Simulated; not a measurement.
# TaO₃: a line through an energy map, part 2 of 2

How does the energy of TaO₃ (Pm-3m, No. 221; 4 atoms in the cell) vary with strain +e along z and -e/2 along x and y, at amplitude of mode 4 (144 cm⁻¹) = −0.175 Å?

DFT PBE, scalar-relativistic, plane waves, PAW. The steps go on from the part before.

## (7) Grid point (−0.175 Å, 4.67 %)

input.yaml

```yaml
crystal:
  lattice:
    - [3.8637970373, 0.0, 0.0]
    - [0.0, 3.8637970373, 0.0]
    - [0.0, 0.0, 4.1409270045]
  atoms:
    - { symbol: Ta, position: [0.5100442132, 0.5, 0.5] }
    - { symbol: O, position: [-0.0250291137, 0.5, 0.5], spin: 0.35 }
    - { symbol: O, position: [0.4557147857, 0.5, 0.0], spin: 0.35 }
    - { symbol: O, position: [0.4557147857, 0.0, 0.5], spin: 0.35 }
basis:
  ecutwfc: 520.0
kpoints:
  mp_grid: { grid: [10, 10, 10] }
hamiltonian:
  xc: pbe
scf:
  occupations: { method: gaussian, width: 0.15 }
output:
  forces: true
  stress: true
  eigenvalues: true
  populations: true
magnetization:
  spin_polarized: true
```

Run with:

```sh
$ dft run input.yaml --threads 4 --pin off --max-ram 8192MiB --backend cpu --events-out ev --progress --plain --runs-dir out
```

The log of the run, cut to the lines that bear on the results:

```text
Warning: RAYON_NUM_THREADS=4 ignored (pool sized by the plan → 4); use --threads N
[...]
Pseudopotentials: kind: paw
Pseudopotential: Ta, paw, valence charge 13, recommended cutoff 420 eV (normal), Ta.paw
Pseudopotential: O, paw, valence charge 6, recommended cutoff 420 eV (normal), O.paw
Functional definition: PBE
[...]
Crystal: 4 atoms, lattice volume = 61.820 Å³
Basis set: ecut = 520 eV, 1671 PW (Γ), exchange–correlation on 60×60×64 points (8 copies of the dense FFT grid, shifted against one another)
Bands: 21, of which v1, the nominal top of the filled ones, is band 16 counted from 1 (15 counted from 0)
Symmetry: 4 space group operations
Space group: Pmm2 (ITA 25), of the structure as read, at distance tolerance 4.0e-5 Å
Magnetic group: BNS 25.57 (UNI 155), of the structure as read, at distance tolerance 4.0e-5 Å
k-points: 216 of 1000 (time reversal used)
[...]
Fermi energy:    4.111002 eV
[...]
--- Forces (eV/Å), atoms counted from 1 ---
  atom   1  Ta    -2.17026065     0.00000000     0.00000000
  atom   2  O      1.55888468     0.00000000     0.00000000
  atom   3  O      0.51208509     0.00000000     0.00000000
  atom   4  O      0.09930564     0.00000000     0.00000000
[...]
--- Stress (GPa, compression-positive) ---
       16.844913       0.000000       0.000000
        0.000000       7.554969       0.000000
        0.000000       0.000000     -13.888424
  P = ⅓ Tr σ = 3.5038 GPa (35.038 kbar)
--- Band table (eV; the first three rows and the last of 432) ---
  k-point 0 ↑: bands = ["-62.8295", "-29.5059", "-29.3976", "-29.3237", "-13.5715", "-12.9330", "-12.6218", "1.4216", "1.7812", "1.9503", "2.7568", "2.8071", "3.0731", "3.1791", "3.1870", "3.3492", "7.2009", "7.8009", "8.0729", "10.2279", "11.5587"]
[...]
--- Löwdin populations: 4 sites ---
  site symbol       q [e]    m [muB]
     0     Ta     11.2318    -0.1233
     1      O      6.5403     0.2221
     2      O      6.5405     0.5614
     3      O      6.5568     0.2991
  spilling = 0.004211 (of n_electrons = 31.000000)
```

Wall time 34 s (4 threads of Arm Neoverse V1, shared host); peak memory 0.93 GiB.

Energy on the map's scale: 0.36 eV.

## (8) The run at (−0.175 Å, 7.00 %)

input.yaml: that of step 7 with these lines changed.

```diff
@@ -2,5 +2,5 @@
   lattice:
-    - [3.8637970373, 0.0, 0.0]
-    - [0.0, 3.8637970373, 0.0]
-    - [0.0, 0.0, 4.1409270045]
+    - [3.8177076137, 0.0, 0.0]
+    - [0.0, 3.8177076137, 0.0]
+    - [0.0, 0.0, 4.2331058515]
   atoms:
```

Run with:

```sh
$ dft run input.yaml --threads 4 --pin off --max-ram 8192MiB --backend cpu --events-out ev --progress --plain --runs-dir out
```

The log of the run, cut to the lines that bear on the results:

```text
Warning: RAYON_NUM_THREADS=4 ignored (pool sized by the plan → 4); use --threads N
[...]
Pseudopotentials: kind: paw
Pseudopotential: Ta, paw, valence charge 13, recommended cutoff 420 eV (normal), Ta.paw
Pseudopotential: O, paw, valence charge 6, recommended cutoff 420 eV (normal), O.paw
Functional definition: PBE
[...]
Crystal: 4 atoms, lattice volume = 61.697 Å³
Basis set: ecut = 520 eV, 1671 PW (Γ), exchange–correlation on 60×60×64 points (8 copies of the dense FFT grid, shifted against one another)
Bands: 21, of which v1, the nominal top of the filled ones, is band 16 counted from 1 (15 counted from 0)
Symmetry: 4 space group operations
Space group: Pmm2 (ITA 25), of the structure as read, at distance tolerance 4.0e-5 Å
Magnetic group: BNS 25.57 (UNI 155), of the structure as read, at distance tolerance 4.0e-5 Å
k-points: 216 of 1000 (time reversal used)
[...]
Fermi energy:    4.194822 eV
[...]
--- Forces (eV/Å), atoms counted from 1 ---
  atom   1  Ta    -2.53229680     0.00000000     0.00000000
  atom   2  O      2.03686005     0.00000000     0.00000000
  atom   3  O      0.53486007     0.00000000     0.00000000
  atom   4  O     -0.03943513     0.00000000     0.00000000
[...]
--- Stress (GPa, compression-positive) ---
       23.858269       0.000000       0.000000
        0.000000      13.262407       0.000000
        0.000000       0.000000     -17.657355
  P = ⅓ Tr σ = 6.4878 GPa (64.878 kbar)
--- Band table (eV; the first three rows and the last of 432) ---
  k-point 0 ↑: bands = ["-62.7511", "-29.4769", "-29.3515", "-29.2514", "-13.6023", "-12.9764", "-12.5168", "1.3665", "1.8926", "2.0705", "2.7616", "2.8351", "3.1393", "3.1777", "3.2196", "3.4463", "7.2388", "7.7974", "8.1944", "9.8600", "11.7205"]
[...]
--- Löwdin populations: 4 sites ---
  site symbol       q [e]    m [muB]
     0     Ta     11.2324    -0.1150
     1      O      6.5412     0.1798
     2      O      6.5327     0.6370
     3      O      6.5626     0.2459
  spilling = 0.004230 (of n_electrons = 31.000000)
```

Wall time 35 s (4 threads of Arm Neoverse V1, shared host); peak memory 0.93 GiB.

Energy on the map's scale: 0.64 eV.

## (9) What came out

This closing draws on all 2 parts.

| strain +e along z and -e/2 along x and y (%) | step | energy (eV) | slope (eV per %) | pressure (GPa) | magnetic moment (μB per cell) | absolute magnetic moment (μB per cell) |
| --- | --- | --- | --- | --- | --- | --- |
| −7.00 | – | 0.59 | −0.17 | 4.99 | 0.986 | 1.175 |
| −4.67 | 3 | 0.28 | −0.10 | 2.28 | 0.958 | 1.146 |
| −2.33 | 4 | 0.12 | −0.04 | 0.82 | 0.921 | 1.105 |
| 0.00 | 6 | 0.09 | 0.01 | 0.59 | 0.917 | 1.100 |
| 2.33 | – | 0.17 | 0.06 | 1.52 | 0.945 | 1.131 |
| 4.67 | 7 | 0.36 | 0.10 | 3.50 | 0.953 | 1.133 |
| 7.00 | 8 | 0.64 | 0.14 | 6.49 | 0.941 | 1.109 |

Energies count from the relaxed high-symmetry cell. Rows without a step come from runs not printed here or follow by symmetry. Slopes come from the forces (and the stress, where the cell changes), not from differences of energies.

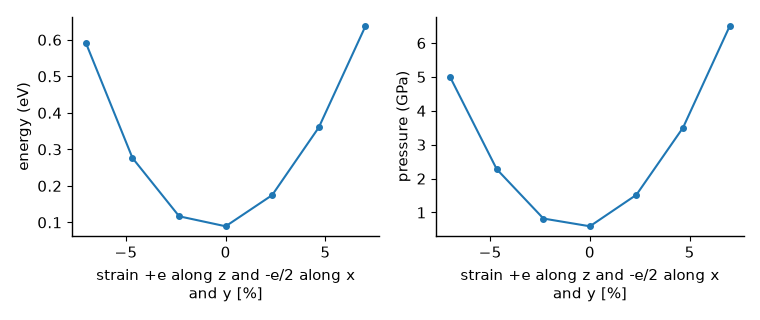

Energy and pressure along the line.

| run | outcome |
| --- | --- |
| step 5, run with mp_grid.grid [15, 15, 15], xc pbesol (against step 4) | converged; the pressure goes from 0.8 to -3.5 GPa |

The lowest point of the line is at 0.00 %, 0.09 eV from the zero. A fit to energies and slopes at the lowest point and its two neighbours puts the minimum at −0.641 %, with a curvature of about 0.022 eV per %². The highest point computed, at 7.00 %, lies 0.55 eV above the lowest. This is one cut through a surface in two coordinates; the map's lowest point lies off it. A rigid map gives upper bounds: relaxing the other coordinates can only lower a point. The runs treat Ta without spin-orbit coupling.
